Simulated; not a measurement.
## Molecular dynamics of C$_{3}$H$_{6}$FNSi (part 1 of 3)

C$_{3}$H$_{6}$FNSi, computed with RKS revPBE-d4/6-31G*.

The geometry comes from this level: PBE0-D4/def2-TZVP. Figures and captions count atoms from 1; the log counts them from 0 in places.

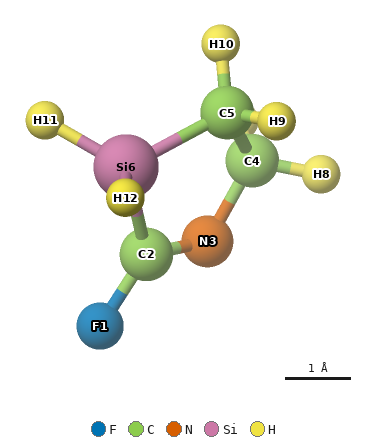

**Figure 1.** The starting structure (ball-and-stick view, seen at a tilt; atoms are numbered from 1 in the order of the input). Bond lengths as drawn: C–C 1.55 Å, C–F 1.34 Å, C–H 1.09 Å, C–N 1.25 to 1.45 Å, C–Si 1.87 to 1.89 Å and H–Si 1.48 to 1.49 Å.

The input
```yaml
crystal:
  periodic: [false, false, false]
  atoms:
    - {symbol: F, position_ang: [0.603827, -2.580468, 1.063628]}
    - {symbol: C, position_ang: [0.414215, -1.387332, 0.495310]}
    - {symbol: N, position_ang: [1.247239, -0.967100, -0.339943]}
    - {symbol: C, position_ang: [0.929280, 0.327894, -0.917986]}
    - {symbol: C, position_ang: [-0.244265, 1.066454, -0.224237]}
    - {symbol: Si, position_ang: [-1.064723, -0.255874, 0.819613]}
    - {symbol: H, position_ang: [0.705420, 0.158494, -1.975580]}
    - {symbol: H, position_ang: [1.839829, 0.931597, -0.896803]}
    - {symbol: H, position_ang: [0.135230, 1.854934, 0.430615]}
    - {symbol: H, position_ang: [-0.906446, 1.542592, -0.948257]}
    - {symbol: H, position_ang: [-2.323519, -0.828067, 0.276188]}
    - {symbol: H, position_ang: [-1.258988, 0.081776, 2.251452]}
basis:
  gaussian: {orbitals: "6-31G*"}
hamiltonian: {xc: {name: revPBE}, dispersion: d4}
md: {timestep: 2 fs, n_steps: 50, ensemble: nve, temperature: 300, initial_velocities: maxwell_boltzmann, seed: 518}
```

Hardware: 4 threads of Arm Neoverse V1, 23 GiB of memory available, shared host.

Launched with:
```bash
dft run in.yaml --threads 4 --pin off --events-out ev --progress --plain --max-ram 10444MiB
```

Output
```
Functional definition: revPBE
  name "revPBE"
  cite "Zhang & Yang, Phys. Rev. Lett. 80, 890 (1998) doi:10.1103/PhysRevLett.80.890"
  cite "Perdew, Burke & Ernzerhof, Phys. Rev. Lett. 77, 3865 (1996) doi:10.1103/PhysRevLett.77.3865"
  parameter kappa = 1.245
  parameter beta = 0.06672455060314922
  exchange = pbe_x(kappa = kappa, mu = beta*pi^2/3)
  correlation = pbe_c(beta = beta)
1267 factors; their error is unknown
mean field evaluation 1: about -15279.5160 eV, gradient 6.1e1 eV
mean field evaluation 2: about -15239.4959 eV, gradient 1.3e2 eV
mean field evaluation 4: about -15287.8881 eV, gradient 1.4e1 eV
mean field evaluation 8: about -15288.2831 eV, gradient 2.3e-1 eV
mean field evaluation 16: about -15288.1708 eV, gradient 4.6e-3 eV
mean field -15288.17076155 eV, -561.8299127927 hartree, gradient 1.2e-5 eV, S^2 0.000000; 0 other end points of the search recorded, 0 dependent functions left out
the calculation of the forces begins
reference -15288.17079849 eV, -561.8299141502 hartree; 27, 27 occupied and 79, 79 virtual orbitals, 1267 factors
md step     0: t =     0.00 fs  T =   300.0 K  F+E_penalty+E_count = -15289.08612155 eV  E_kin = 0.387780 eV  conserved = -15288.69834155 eV  (31 SCF iters)
these checks for a lower state are left out or cut short: starts, cluster_reference, orbital_swaps, neighbouring_geometries, increment
1267 factors; their error is unknown
mean field -15288.09692031 eV, -561.8271991771 hartree, gradient 2.1e-5 eV, S^2 0.000000; 0 other end points of the search recorded, 0 dependent functions left out
the calculation of the forces begins
reference -15288.09695731 eV, -561.8272005369 hartree; 27, 27 occupied and 79, 79 virtual orbitals, 1267 factors
md step     1: t =     2.00 fs  T =   249.9 K  F+E_penalty+E_count = -15289.00929445 eV  E_kin = 0.322996 eV  conserved = -15288.68629848 eV  (32 SCF iters, 5 dispersion substeps)
[... from here on the SCF iterations and repeated set-up lines of each step are left out, up to the last step ...]
md step     2: t =     4.00 fs  T =   175.0 K  F+E_penalty+E_count = -15288.90514136 eV  E_kin = 0.226233 eV  conserved = -15288.67890830 eV  (32 SCF iters, 5 dispersion substeps)
md step     3: t =     6.00 fs  T =   164.3 K  F+E_penalty+E_count = -15288.89395501 eV  E_kin = 0.212375 eV  conserved = -15288.68158025 eV  (32 SCF iters, 5 dispersion substeps)
md step     4: t =     8.00 fs  T =   195.9 K  F+E_penalty+E_count = -15288.94070144 eV  E_kin = 0.253215 eV  conserved = -15288.68748662 eV  (32 SCF iters, 5 dispersion substeps)
md step     5: t =    10.00 fs  T =   202.7 K  F+E_penalty+E_count = -15288.95301261 eV  E_kin = 0.261971 eV  conserved = -15288.69104189 eV  (32 SCF iters, 5 dispersion substeps)
md step     6: t =    12.00 fs  T =   186.1 K  F+E_penalty+E_count = -15288.91738983 eV  E_kin = 0.240498 eV  conserved = -15288.67689217 eV  (33 SCF iters, 5 dispersion substeps)
md step     7: t =    14.00 fs  T =   230.5 K  F+E_penalty+E_count = -15288.98712852 eV  E_kin = 0.297995 eV  conserved = -15288.68913318 eV  (32 SCF iters, 5 dispersion substeps)
md step     8: t =    16.00 fs  T =   254.5 K  F+E_penalty+E_count = -15289.02260101 eV  E_kin = 0.329022 eV  conserved = -15288.69357855 eV  (32 SCF iters, 5 dispersion substeps)
md step     9: t =    18.00 fs  T =   206.5 K  F+E_penalty+E_count = -15288.94887072 eV  E_kin = 0.266892 eV  conserved = -15288.68197903 eV  (32 SCF iters, 5 dispersion substeps)
md step    10: t =    20.00 fs  T =   183.4 K  F+E_penalty+E_count = -15288.91840254 eV  E_kin = 0.237024 eV  conserved = -15288.68137853 eV  (32 SCF iters, 5 dispersion substeps)
md step    11: t =    22.00 fs  T =   208.3 K  F+E_penalty+E_count = -15288.95487726 eV  E_kin = 0.269286 eV  conserved = -15288.68559103 eV  (32 SCF iters, 5 dispersion substeps)
md step    12: t =    24.00 fs  T =   218.4 K  F+E_penalty+E_count = -15288.97547133 eV  E_kin = 0.282328 eV  conserved = -15288.69314373 eV  (32 SCF iters, 5 dispersion substeps)
md step    13: t =    26.00 fs  T =   170.8 K  F+E_penalty+E_count = -15288.90283473 eV  E_kin = 0.220739 eV  conserved = -15288.68209608 eV  (32 SCF iters, 5 dispersion substeps)
md step    14: t =    28.00 fs  T =   153.2 K  F+E_penalty+E_count = -15288.87742833 eV  E_kin = 0.198087 eV  conserved = -15288.67934123 eV  (32 SCF iters, 5 dispersion substeps)
md step    15: t =    30.00 fs  T =   193.7 K  F+E_penalty+E_count = -15288.94170114 eV  E_kin = 0.250416 eV  conserved = -15288.69128500 eV  (32 SCF iters, 5 dispersion substeps)
md step    16: t =    32.00 fs  T =   194.2 K  F+E_penalty+E_count = -15288.93778154 eV  E_kin = 0.250987 eV  conserved = -15288.68679484 eV  (32 SCF iters, 5 dispersion substeps)
md step    17: t =    34.00 fs  T =   177.3 K  F+E_penalty+E_count = -15288.90985071 eV  E_kin = 0.229139 eV  conserved = -15288.68071211 eV  (32 SCF iters, 5 dispersion substeps)
md step    18: t =    36.00 fs  T =   205.1 K  F+E_penalty+E_count = -15288.94915159 eV  E_kin = 0.265095 eV  conserved = -15288.68405682 eV  (32 SCF iters, 5 dispersion substeps)
md step    19: t =    38.00 fs  T =   240.8 K  F+E_penalty+E_count = -15289.00235897 eV  E_kin = 0.311320 eV  conserved = -15288.69103895 eV  (53 SCF iters, 5 dispersion substeps)
md step    20: t =    40.00 fs  T =   228.7 K  F+E_penalty+E_count = -15288.98302331 eV  E_kin = 0.295681 eV  conserved = -15288.68734267 eV  (32 SCF iters, 5 dispersion substeps)
md step    21: t =    42.00 fs  T =   208.2 K  F+E_penalty+E_count = -15288.94663014 eV  E_kin = 0.269112 eV  conserved = -15288.67751772 eV  (32 SCF iters, 5 dispersion substeps)
md step    22: t =    44.00 fs  T =   252.8 K  F+E_penalty+E_count = -15289.01550410 eV  E_kin = 0.326705 eV  conserved = -15288.68879889 eV  (32 SCF iters, 5 dispersion substeps)
md step    23: t =    46.00 fs  T =   275.8 K  F+E_penalty+E_count = -15289.05017964 eV  E_kin = 0.356486 eV  conserved = -15288.69369350 eV  (32 SCF iters, 5 dispersion substeps)
md step    24: t =    48.00 fs  T =   222.7 K  F+E_penalty+E_count = -15288.97073942 eV  E_kin = 0.287907 eV  conserved = -15288.68283267 eV  (32 SCF iters, 5 dispersion substeps)
md step    25: t =    50.00 fs  T =   190.1 K  F+E_penalty+E_count = -15288.92549453 eV  E_kin = 0.245718 eV  conserved = -15288.67977661 eV  (32 SCF iters, 5 dispersion substeps)
md step    26: t =    52.00 fs  T =   205.6 K  F+E_penalty+E_count = -15288.95351397 eV  E_kin = 0.265774 eV  conserved = -15288.68774011 eV  (32 SCF iters, 5 dispersion substeps)
md step    27: t =    54.00 fs  T =   204.4 K  F+E_penalty+E_count = -15288.95519489 eV  E_kin = 0.264198 eV  conserved = -15288.69099724 eV  (32 SCF iters, 5 dispersion substeps)
md step    28: t =    56.00 fs  T =   161.0 K  F+E_penalty+E_count = -15288.89025981 eV  E_kin = 0.208158 eV  conserved = -15288.68210136 eV  (32 SCF iters, 5 dispersion substeps)
md step    29: t =    58.00 fs  T =   154.4 K  F+E_penalty+E_count = -15288.88047416 eV  E_kin = 0.199613 eV  conserved = -15288.68086123 eV  (32 SCF iters, 5 dispersion substeps)
md step    30: t =    60.00 fs  T =   194.2 K  F+E_penalty+E_count = -15288.94231510 eV  E_kin = 0.250985 eV  conserved = -15288.69132978 eV  (32 SCF iters, 5 dispersion substeps)
md step    31: t =    62.00 fs  T =   193.4 K  F+E_penalty+E_count = -15288.93614904 eV  E_kin = 0.250025 eV  conserved = -15288.68612389 eV  (32 SCF iters, 5 dispersion substeps)
md step    32: t =    64.00 fs  T =   193.7 K  F+E_penalty+E_count = -15288.92899574 eV  E_kin = 0.250322 eV  conserved = -15288.67867346 eV  (32 SCF iters, 5 dispersion substeps)
md step    33: t =    66.00 fs  T =   245.6 K  F+E_penalty+E_count = -15289.00509326 eV  E_kin = 0.317476 eV  conserved = -15288.68761676 eV  (32 SCF iters, 7 dispersion substeps)
md step    34: t =    68.00 fs  T =   279.1 K  F+E_penalty+E_count = -15289.05335614 eV  E_kin = 0.360824 eV  conserved = -15288.69253239 eV  (32 SCF iters, 7 dispersion substeps)
md step    35: t =    70.00 fs  T =   240.5 K  F+E_penalty+E_count = -15288.99960489 eV  E_kin = 0.310825 eV  conserved = -15288.68877979 eV  (32 SCF iters, 7 dispersion substeps)
md step    36: t =    72.00 fs  T =   182.7 K  F+E_penalty+E_count = -15288.91497957 eV  E_kin = 0.236158 eV  conserved = -15288.67882197 eV  (33 SCF iters, 7 dispersion substeps)
md step    37: t =    74.00 fs  T =   185.1 K  F+E_penalty+E_count = -15288.92508886 eV  E_kin = 0.239296 eV  conserved = -15288.68579297 eV  (33 SCF iters, 7 dispersion substeps)
md step    38: t =    76.00 fs  T =   187.2 K  F+E_penalty+E_count = -15288.93375124 eV  E_kin = 0.242035 eV  conserved = -15288.69171619 eV  (32 SCF iters, 7 dispersion substeps)
md step    39: t =    78.00 fs  T =   142.9 K  F+E_penalty+E_count = -15288.86514381 eV  E_kin = 0.184730 eV  conserved = -15288.68041353 eV  (32 SCF iters, 7 dispersion substeps)
md step    40: t =    80.00 fs  T =   138.1 K  F+E_penalty+E_count = -15288.85822948 eV  E_kin = 0.178529 eV  conserved = -15288.67970019 eV  (32 SCF iters, 7 dispersion substeps)
md step    41: t =    82.00 fs  T =   185.0 K  F+E_penalty+E_count = -15288.92869524 eV  E_kin = 0.239113 eV  conserved = -15288.68958217 eV  (32 SCF iters, 7 dispersion substeps)
md step    42: t =    84.00 fs  T =   196.0 K  F+E_penalty+E_count = -15288.94256951 eV  E_kin = 0.253370 eV  conserved = -15288.68919915 eV  (32 SCF iters, 7 dispersion substeps)
md step    43: t =    86.00 fs  T =   172.2 K  F+E_penalty+E_count = -15288.90536711 eV  E_kin = 0.222605 eV  conserved = -15288.68276164 eV  (32 SCF iters, 7 dispersion substeps)
md step    44: t =    88.00 fs  T =   176.6 K  F+E_penalty+E_count = -15288.91247664 eV  E_kin = 0.228214 eV  conserved = -15288.68426255 eV  (32 SCF iters, 7 dispersion substeps)
md step    45: t =    90.00 fs  T =   192.2 K  F+E_penalty+E_count = -15288.93905154 eV  E_kin = 0.248441 eV  conserved = -15288.69061020 eV  (32 SCF iters, 7 dispersion substeps)
md step    46: t =    92.00 fs  T =   164.1 K  F+E_penalty+E_count = -15288.89937913 eV  E_kin = 0.212090 eV  conserved = -15288.68728864 eV  (33 SCF iters, 7 dispersion substeps)
md step    47: t =    94.00 fs  T =   122.7 K  F+E_penalty+E_count = -15288.83614684 eV  E_kin = 0.158651 eV  conserved = -15288.67749548 eV  (33 SCF iters, 7 dispersion substeps)
md step    48: t =    96.00 fs  T =   151.9 K  F+E_penalty+E_count = -15288.88057652 eV  E_kin = 0.196349 eV  conserved = -15288.68422793 eV  (33 SCF iters, 7 dispersion substeps)
md step    49: t =    98.00 fs  T =   192.7 K  F+E_penalty+E_count = -15288.94321905 eV  E_kin = 0.249093 eV  conserved = -15288.69412637 eV  (32 SCF iters, 7 dispersion substeps)
these checks for a lower state are left out or cut short: starts, cluster_reference, orbital_swaps, neighbouring_geometries, increment
1267 factors; their error is unknown
mean field -15287.96888931 eV, -561.8224941246 hartree, gradient 2.3e-5 eV, S^2 0.000000; 0 other end points of the search recorded, 0 dependent functions left out
the calculation of the forces begins
reference -15287.96892592 eV, -561.8224954701 hartree; 27, 27 occupied and 79, 79 virtual orbitals, 1267 factors
1267 factors; their error is unknown
mean field evaluation 416: about -15288.0813 eV, gradient 4.6e-2 eV
mean field -15287.96888931 eV, -561.8224941246 hartree, gradient 2.3e-5 eV, S^2 0.000000; 1 other end points of the search recorded, 0 dependent functions left out
the calculation of the forces begins
reference -15287.96892592 eV, -561.8224954700 hartree; 27, 27 occupied and 79, 79 virtual orbitals, 1267 factors
md step    50: t =   100.00 fs  T =   160.4 K  F+E_penalty+E_count = -15288.89158635 eV  E_kin = 0.207337 eV  conserved = -15288.68424937 eV  (53 SCF iters, 7 dispersion substeps)
```

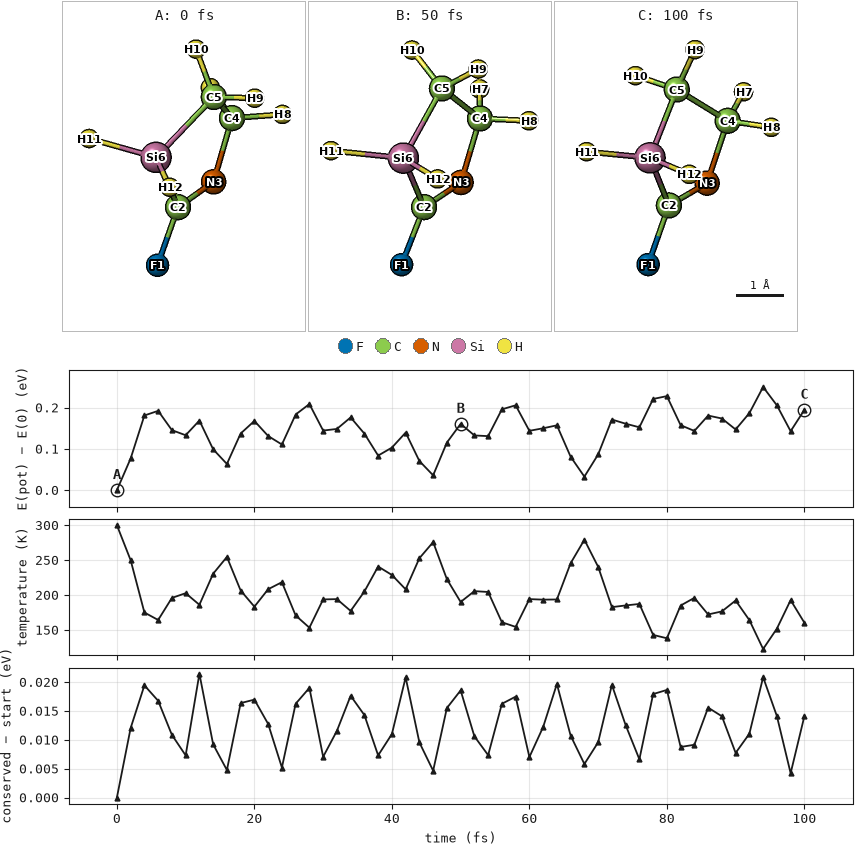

**Figure 2.** Frames of the molecular dynamics (ball-and-stick, seen at a tilt) above the curves, on which the letters mark them. The trajectory kept here has 51 frames over 100 fs. The temperature starts at 300 K, ranges from 123 to 300 K and averages 185 K over the second half. The potential energy ends 0.195 eV above its first value. The conserved quantity stays within 0.021 eV. After an unweighted best fit of the last frame on the first, the root-mean-square displacement is 0.73 Å.

```
Total energy: -15288.89162296 eV, -561.8564039609 hartree
Atom 0 at     0.502788    -2.644933     0.902998 Å, force    -0.225070    -0.350995     0.162234 eV/Å
Atom 1 at     0.387074    -1.380646     0.425500 Å, force    -0.323796    -1.137097     1.180041 eV/Å
Atom 2 at     1.302775    -0.965049    -0.336052 Å, force     0.421215     0.776083    -0.605454 eV/Å
Atom 3 at     1.053632     0.452003    -0.661683 Å, force     0.600391     0.701803    -0.704546 eV/Å
Atom 4 at    -0.469359     0.783797    -0.579145 Å, force    -0.058580     0.252566    -0.434489 eV/Å
Atom 5 at    -0.977720    -0.153805     0.978232 Å, force     0.606911    -0.039200    -0.953991 eV/Å
Atom 6 at     1.551255     0.709496    -1.650365 Å, force    -0.667445    -0.320585     0.632248 eV/Å
Atom 7 at     1.604301     1.072347     0.083293 Å, force    -0.077803    -0.117680    -0.100990 eV/Å
Atom 8 at    -0.669069     1.870377    -0.539050 Å, force     0.005146    -0.107153    -0.356001 eV/Å
Atom 9 at    -1.004866     0.285353    -1.444411 Å, force     0.315141     0.595078     0.555450 eV/Å
Atom 10 at    -2.370794    -0.536015     0.993224 Å, force    -0.930603    -0.569504    -0.001235 eV/Å
Atom 11 at    -0.686956     0.491962     2.255662 Å, force     0.334494     0.316683     0.626733 eV/Å
Dipole moment:    -0.312424     0.471997     0.005216 e Å
```

Trajectory as extended XYZ (Å, eV, eV/Å), 38 of the 51 frames kept, from step=0 to step=50
```
12
Properties=species:S:1:pos:R:3:forces:R:3 step=0 time_fs=0.0 energy=-15289.08612 temperature=300.0
F     0.6038   -2.5805    1.0636    0.0558  -0.9153   0.5015
C     0.4142   -1.3873    0.4953   -0.9213   0.0266   0.6273
N     1.2472   -0.9671   -0.3399    1.3523   0.1425  -1.0131
C     0.9293    0.3279   -0.9180    0.0641   0.0176  -0.0709
C    -0.2443    1.0665   -0.2242   -0.1395   0.2095   0.0083
Si   -1.0647   -0.2559    0.8196   -0.2497  -0.1200   0.1961
H     0.7054    0.1585   -1.9756   -0.0901  -0.0447  -0.3774
H     1.8398    0.9316   -0.8968    0.3262   0.2396  -0.0064
H     0.1352    1.8549    0.4306    0.1255   0.2834   0.2085
H    -0.9064    1.5426   -0.9483   -0.2228   0.1851  -0.2496
H    -2.3235   -0.8281    0.2762   -0.2465  -0.0950  -0.0888
H    -1.2590    0.0818    2.2515   -0.0540   0.0704   0.2645
12
Properties=species:S:1:pos:R:3:forces:R:3 step=1 time_fs=2.0 energy=-15289.00929 temperature=249.9
F     0.6023   -2.5739    1.0560    0.0349  -1.3585   0.7567
C     0.4067   -1.3922    0.4905   -0.9597   0.1889   0.6084
N     1.2530   -0.9738   -0.3297    1.3196   0.7171  -1.3567
C     0.9223    0.3308   -0.9118    1.5542   0.4036  -0.1199
C    -0.2457    1.0636   -0.2441   -0.2271   0.1494   0.7859
Si   -1.0597   -0.2554    0.8266   -1.1417  -0.2224   0.4031
H     0.7600    0.1745   -1.9782   -0.2938  -0.1479  -0.4840
H     1.8596    0.9652   -0.8886   -0.5625  -0.4421   0.1241
H     0.1240    1.8496    0.4327    0.0104   0.2022  -0.0938
H    -0.9372    1.5030   -0.9517   -0.2961   0.3829  -0.4340
H    -2.3760   -0.8114    0.2352    0.5510   0.2146   0.3689
H    -1.2417    0.0728    2.3141    0.0109  -0.0878  -0.5586
```

The run behind this (12 atoms in its input) took 64 s on 4 threads of Arm Neoverse V1. The machine was shared, and the program was a development build.
